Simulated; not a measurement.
Run report: AgAu, single-point calculation

The run: single-point calculation of AgAu (P-6m2, 2 atoms in the cell). Method and program: DFT PBEsol, spin-orbit coupling, plane waves, PAW.

The structure derives from a Materials Project entry. It belongs to a series of runs on one base structure; here: states of the whole zone by energy, transport at constant relaxation time.

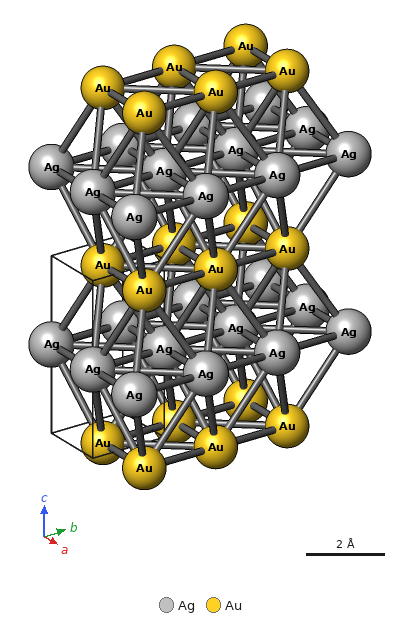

**Figure 1.** The structure as given in the input (ball-and-stick view of the cell of the calculation, repeated 2 × 3 × 2, seen slightly off an axis). An atom can appear more than once, as a periodic image. Near neighbours in the periodic cell (some may lie outside the picture): Ag has 6 Ag at 2.94 Å and 6 Au at 2.90 Å; Au has 6 Ag at 2.90 Å and 6 Au at 2.94 Å.

## Input
```yaml
crystal:
  lattice:
    - [2.9351655825, 0.0, 0.0]
    - [-1.4675827913, 2.5419279588, 0.0]
    - [0.0, 0.0, 4.6969034292]
  atoms:
    - { symbol: Ag, position: [0.0, 0.0, 0.5] }
    - { symbol: Au, position: [0.6666666667, 0.3333333333, 0.0] }
basis:
  ecutwfc: 420
  ecutrho_ratio: 4
kpoints:
  mp_grid: { grid: [10, 10, 6] }
hamiltonian:
  xc: pbesol
scf:
  occupations: { method: gaussian, width: 0.05 }
output:
  forces: true
  stress: true
  eigenvalues: true
  populations: true
  states_by_energy: { minimum_broadening: 0.05 }
magnetization:
  noncollinear: true
  spin_orbit: true
```

Machine: 4 threads of Arm Neoverse V1, 24 GiB of memory available, shared host.

Launched with:
```bash
dft run input.yaml --threads 4 --pin off --max-ram 9216MiB --backend cpu --events-out ev --progress --plain --runs-dir out
```

## Log
```
Engine: dft, aarch64-unknown-linux-gnu
Pseudopotentials: kind: paw_fr
Pseudopotential: Ag, paw_fr, valence charge 19, recommended cutoff 420 eV (normal), Ag.paw#standard-fr
Pseudopotential: Au, paw_fr, valence charge 19, recommended cutoff 420 eV (normal), Au.paw#standard-fr
Functional definition: PBEsol
  exchange = pbesol_x
  correlation = pbesol_c
non-collinear run that drives no moment, with spin-orbit: no starting moment large enough to seed its density (crystal.atoms[].spin), no starting occupations that ask for one, no magnetisation constraint and no magnetic field, so the semilocal B_xc is pinned to zero
Crystal: 2 atoms, lattice volume = 35.044 Å³
Basis set: ecut = 420 eV, 687 PW (Γ), exchange–correlation on 40×40×64 points (8 copies of the dense FFT grid, shifted against one another)
Bands: 46, of which v1, the nominal top of the filled ones, is band 38 counted from 1 (37 counted from 0)
Symmetry: 12 space group operations + 12 with time reversal
Magnetic group: BNS 187.210 (UNI 1440), of the structure as read, at distance tolerance 3.3e-5 Å
k-points: 56 of 600 (time reversal used)
Projection manifold: j_resolved (fully-relativistic pseudo-atomic orbitals)
Non-local potential: Ag, projectors of the file, l = 0: 3, l = 1: 4, l = 2: 4, l = 3: 2
Non-local potential: Au, projectors of the file, l = 0: 3, l = 1: 4, l = 2: 4, l = 3: 2
PAW form: soft (Blöchl's): semilocal exchange-correlation on the pseudo side does not see the compensation charge
PAW frozen core: Ag, regenerated for the run's functional, and the local potential with it (the file was generated under x = pbe(κ = 0.804, μ = 0.2195149727645171), c = pbe(β = 0.06672455060314922))
PAW frozen core: Au, regenerated for the run's functional, and the local potential with it (the file was generated under x = pbe(κ = 0.804, μ = 0.2195149727645171), c = pbe(β = 0.06672455060314922))
PAW one-centre angular grid: Ag, 590 points (default); XC on 96 Gauss nodes
PAW one-centre angular grid: Au, 590 points (default); XC on 64 Gauss nodes
Initial density: superposition of atomic densities (chi_scale 0.1, normalization cell, long waves kept (reshape's long-wave potential 0.01 eV rms))
Initial wavefunctions: pseudopotential atomic-orbital guess
Functional: x = pbesol(κ = 0.804, μ = 0.12345679012345678), c = pbesol(β = 0.046)
SCF iter   1: F=—  HF=-20572.136371 eV  |F-HF|=—  |Δ(HF+E_count)|=         —  Δρ=1.72e-1  dr2=2.04e1  dr2_m=0.00e0 (ungated)  ethr=3.10e-3  |M|=0.00e0 ∫|m|=0.00e0 μB  |m|>n=0.0e0 m-floor=0.0e0 τ_xc=0.0e0  β_m=0.30  ⟨swp⟩=8.0  Hψ=12202  notcnv=0  defer=13
preconditioner: auto → Kerker (q_TF=auto, 2.765 Å⁻¹)  [metal: Δε(μ)=0.004 eV  Ē_g=10.769 eV  σ=0.050 eV  W_gap=0.05  n_scr=10 (ndim 8)  ℏωp=29.4 eV  f_vac=0.000  D(μ)=2.15/eV (n_scr^D=22)]
spin=Noncollinear: Kerker preconditioning applied to the charge; magnetization (m_x, m_y, m_z) channels mix plain (no charge-response kernel on spin).
SCF iter   2: F=—  HF=-20569.570973 eV  |F-HF|=—  |Δ(HF+E_count)|=    2.57e0  Δρ=8.31e-2  dr2=5.86e0  dr2_m=0.00e0 (ungated)  ethr=3.10e-3  |M|=0.00e0 ∫|m|=0.00e0 μB  |m|>n=0.0e0 m-floor=0.0e0 τ_xc=0.0e0  β_m=0.44  ⟨swp⟩=3.1  Hψ=5229  notcnv=0  defer=152
SCF iter   3: F=—  HF=-20568.554204 eV  |F-HF|=—  |Δ(HF+E_count)|=    1.02e0  Δρ=2.35e-2  dr2=4.73e-1  dr2_m=0.00e0 (ungated)  ethr=3.10e-3  |M|=0.00e0 ∫|m|=0.00e0 μB  |m|>n=0.0e0 m-floor=0.0e0 τ_xc=0.0e0  β_m=0.72  ⟨swp⟩=2.9  Hψ=4410  notcnv=0  defer=155
SCF iter   4: F=—  HF=-20568.448290 eV  |F-HF|=—  |Δ(HF+E_count)|=   1.06e-1  Δρ=8.22e-3  dr2=2.86e-2  dr2_m=0.00e0 (ungated)  ethr=1.24e-3  |M|=0.00e0 ∫|m|=0.00e0 μB  |m|>n=0.0e0 m-floor=0.0e0 τ_xc=0.0e0  β_m=0.77  ⟨swp⟩=2.6  Hψ=5536  notcnv=0  defer=163
SCF iter   5: F=—  HF=-20568.439294 eV  |F-HF|=—  |Δ(HF+E_count)|=   9.00e-3  Δρ=2.98e-3  dr2=6.32e-3  dr2_m=0.00e0 (ungated)  ethr=7.54e-5  |M|=0.00e0 ∫|m|=0.00e0 μB  |m|>n=0.0e0 m-floor=0.0e0 τ_xc=0.0e0  β_m=0.89  ⟨swp⟩=2.5  Hψ=3776  notcnv=0  defer=163
SCF iter   6: F=—  HF=-20568.437868 eV  |F-HF|=—  |Δ(HF+E_count)|=   1.43e-3  Δρ=1.36e-3  dr2=8.93e-4  dr2_m=0.00e0 (ungated)  ethr=1.66e-5  |M|=0.00e0 ∫|m|=0.00e0 μB  |m|>n=0.0e0 m-floor=0.0e0 τ_xc=0.0e0  β_m=0.87  ⟨swp⟩=2.2  Hψ=3718  notcnv=0  defer=163
SCF iter   7: F=—  HF=-20568.437653 eV  |F-HF|=—  |Δ(HF+E_count)|=   2.15e-4  Δρ=4.51e-4  dr2=9.22e-5  dr2_m=0.00e0 (ungated)  ethr=2.35e-6  |M|=0.00e0 ∫|m|=0.00e0 μB  |m|>n=0.0e0 m-floor=0.0e0 τ_xc=0.0e0  β_m=0.91  ⟨swp⟩=2.4  Hψ=3861  notcnv=0  defer=163
SCF iter   8: F=—  HF=-20568.437639 eV  |F-HF|=—  |Δ(HF+E_count)|=   1.33e-5  Δρ=7.43e-5  dr2=1.44e-6  dr2_m=0.00e0 (ungated)  ethr=2.43e-7  |M|=0.00e0 ∫|m|=0.00e0 μB  |m|>n=0.0e0 m-floor=0.0e0 τ_xc=0.0e0  β_m=0.96  ⟨swp⟩=2.5  Hψ=3744  notcnv=0  defer=163
SCF iter   9: F=—  HF=-20568.437639 eV  |F-HF|=—  |Δ(HF+E_count)|=   9.51e-8  Δρ=1.88e-5  dr2=1.31e-7  dr2_m=0.00e0 (ungated)  ethr=3.80e-9  |M|=0.00e0 ∫|m|=0.00e0 μB  |m|>n=0.0e0 m-floor=0.0e0 τ_xc=0.0e0  β_m=0.98  ⟨swp⟩=2.5  Hψ=4188  notcnv=0  defer=163
SCF iter  10: F=-20568.437639 eV  HF=-20568.437639 eV  |F-HF|=1.40e-9  |Δ(HF+E_count)|=   3.03e-8  Δρ=3.68e-6  dr2=4.01e-9  dr2_m=0.00e0 (ungated)  ethr=2.63e-10  |M|=0.00e0 ∫|m|=0.00e0 μB  |m|>n=0.0e0 m-floor=0.0e0 τ_xc=0.0e0  ⟨swp⟩=10.5  Hψ=10034  notcnv=0
SCF 1 converged in 10 iterations: F = -20568.437639 eV  dr2 = 4.01e-9
  greatest PAW one-centre occupation: 1.001 electrons in one spin orbital (limit 2), on the Au atom at site 1 (counted from 0), in its partial waves of l = 0
```

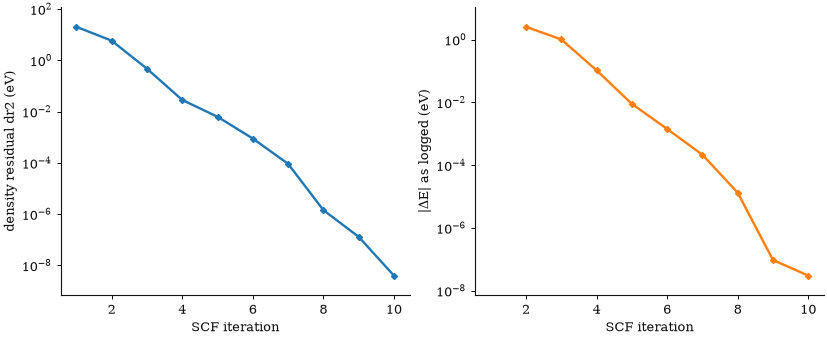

**Figure 2.** Convergence of the self-consistent field: density residual dr2 and size of the energy change against the SCF iteration. The residual falls at every step.

```
NSCF: frozen V_eff on 8 k-points
SCF converged after 10 iterations
Magnetization: |M| = 0.0000 μB,  M = (+0.0000, +0.0000, +0.0000) μB
Absolute magnetization: 0.0000 μB (∫|m|)
  site 0: m = (+0.0000, +0.0000, +0.0000) μB, |m| = 0.0000 μB  (R = 1.19 Å)
  site 1: m = (+0.0000, +0.0000, +0.0000) μB, |m| = 0.0000 μB  (R = 1.19 Å)
Free energy (F): -20568.437639 eV
Harris-Foulkes:  -20568.437639 eV  (|F-HF|=1.40e-9)
Internal energy: -20568.436802 eV  (E = F + TS)
E sigma→0 (E₀):  -20568.437221 eV
Entropy (-TS):   -0.000837 eV (-0.419 meV/atom)
Fermi energy:    18.033081 eV
--- Per-component energies (eV) ---
  E_band       = -476.534465
  E_kinetic    = 1130.602650
  E_local      = -3976.398436  (includes V_loc(G=0)·N_el)
  E_nonlocal   = 145.208793
  E_hartree    = 1750.367903
  E_xc         = -410.029070
  E_vxc        = -508.647078  (∫ρ·V_xc dr)
  E_paw        = -13428.839616  (= ΣΔE_a)
  E_vpaw       = -768.039912  (= ΣTr[D̂ρ^β])
  E_aug_tail   = 0.001632  (compensation charges beyond the density's cutoff)
  E_ewald      = -5779.990508
  E_core_change = 0.639851  (= ΣΔE_core)
  E_smearing   = -0.000837  (= −TS)
  E_closure    = -0.000000  (closes the sum)
  Σ components = -20568.437639   (vs F -20568.437639, Δ=0.00e0)
--- Forces (eV/Å), atoms counted from 1 ---
  atom   1  Ag    -0.00000000     0.00000000    -0.00000000
  atom   2  Au     0.00000000    -0.00000000     0.00000000
  max |Σ_I F_I| component: 2.20e-17 eV/Å
--- Stress (GPa, compression-positive) ---
       -6.594529       0.000000      -0.000000
        0.000000      -6.594529      -0.000000
        0.000000      -0.000000      -4.422419
  P = ⅓ Tr σ = -5.8705 GPa (-58.705 kbar)
--- Band table (eV; the first three rows and the last of 56) ---
  k-point 0: bands = ["-87.1226", "-87.1226", "-73.5803", "-73.5803", "-50.8652", "-50.8652", "-40.6183", "-40.6183", "-35.5071", "-35.5071", "-35.4629", "-35.4629", "-34.2586", "-34.2586", "-34.1881", "-34.1881", "9.3330", "9.3330", "11.5598", "11.5598", "13.0317", "13.0317", "13.2832", "13.2832", "13.4429", "13.4429", "13.8695", "13.8695", "14.2984", "14.2984", "14.4839", "14.4839", "14.5193", "14.5193", "15.3989", "15.3989", "16.0272", "16.0272", "17.5601", "17.5601", "21.6541", "21.6541", "32.7645", "32.7645", "34.7673", "34.7673"]
  k-point 1: bands = ["-87.1226", "-87.1226", "-73.5803", "-73.5803", "-50.8652", "-50.8652", "-40.6182", "-40.6182", "-35.5060", "-35.5060", "-35.4628", "-35.4628", "-34.2600", "-34.2600", "-34.1882", "-34.1882", "9.5368", "9.5368", "11.6151", "11.6151", "12.9504", "13.0495", "13.2342", "13.2342", "13.3727", "13.4444", "13.8303", "13.8303", "14.2079", "14.2079", "14.5319", "14.6361", "14.6361", "14.6481", "15.3632", "15.3632", "15.9521", "16.0472", "16.4193", "16.4193", "23.2443", "23.2443", "32.5296", "32.5296", "34.4395", "34.4395"]
  k-point 2: bands = ["-87.1226", "-87.1226", "-73.5803", "-73.5803", "-50.8652", "-50.8652", "-40.6182", "-40.6182", "-35.5036", "-35.5036", "-35.4627", "-35.4627", "-34.2630", "-34.2630", "-34.1883", "-34.1883", "10.0517", "10.0517", "11.7483", "11.7483", "12.8977", "12.9919", "13.1566", "13.1566", "13.3017", "13.3743", "13.7602", "13.7602", "13.9989", "13.9989", "14.5094", "14.5094", "14.7514", "14.8839", "14.9376", "14.9376", "15.5275", "15.5275", "15.8634", "15.9805", "26.1838", "26.1838", "31.9416", "31.9416", "33.2329", "33.2329"]
  k-point 55: bands = ["-87.1158", "-87.1158", "-73.5702", "-73.5702", "-50.8911", "-50.8909", "-40.6527", "-40.6523", "-35.5475", "-35.5451", "-35.5196", "-35.5175", "-34.3208", "-34.3189", "-34.2871", "-34.2852", "12.1114", "12.2294", "12.4034", "12.5078", "12.7284", "12.8005", "13.0166", "13.0972", "13.4308", "13.6423", "13.7311", "13.9027", "14.1063", "14.3167", "14.6629", "14.8145", "15.2868", "15.5956", "15.9269", "15.9371", "20.7868", "20.8002", "21.1620", "21.1753", "22.6605", "22.8146", "24.2493", "24.3491", "24.6879", "24.7154"]
--- Löwdin populations: 2 sites ---
  site symbol       q [e]
     0     Ag     18.8318
     1     Au     18.8666
  spilling = 0.007937 (of n_electrons = 38.000000)
```

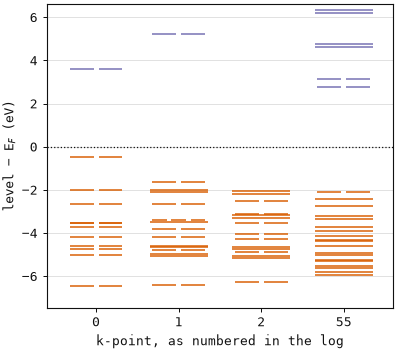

**Figure 3.** Kohn–Sham levels near the Fermi level (dotted) at the few k-points that the log prints; levels within 0.02 eV of each other stand side by side. The system is metallic on the full mesh.

## Key numbers

```tsv
quantity	value
outcome	converged
space group (tolerance 0.01 Å)	P-6m2 (187)
electrons treated	38
free energy	−20568.4376 eV
Fermi energy	18.033 eV
gap on the k-point mesh	none (metallic)
net moment of the cell	0.00 μB
integrated absolute moment	0.00 μB
pressure	−5.87 GPa
largest force (length of the vector)	under 0.001 eV/Å
wall time	23 min (CPU time 89 min)
peak memory	1.4 GiB
```

## Remarks

The cell is under a tension of 5.9 GPa at this level, so it is not at its equilibrium volume.
